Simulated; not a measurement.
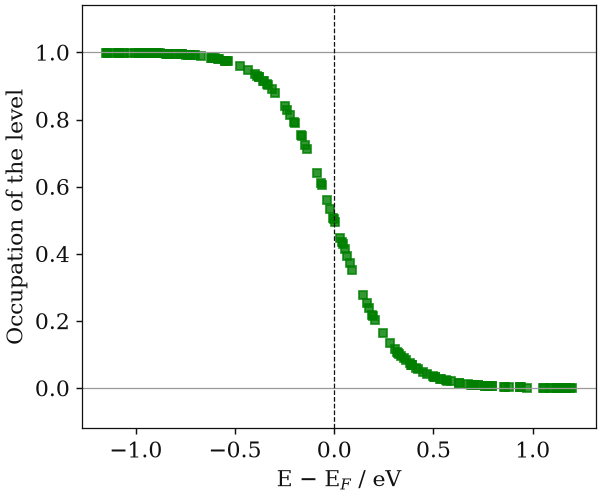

Occupations of the one-electron levels of the k mesh against their energy, from a run on Ge, space group I4_1/amd, 2 atoms in the cell, with the program.

### Which smearing scheme was used (Fermi-Dirac, Gaussian, Methfessel-Paxton or cold), and about what width?

Fermi-Dirac smearing with a width of 0.15 eV. The occupations stay between 0 and 1 and have long exponential tails; the slope at the Fermi level is 1/(4 × width).

Time and hardware: the run behind this (2 atoms in its input) took 84 s on one thread of Arm Neoverse V2. The host was shared with other jobs. The program was a development build.
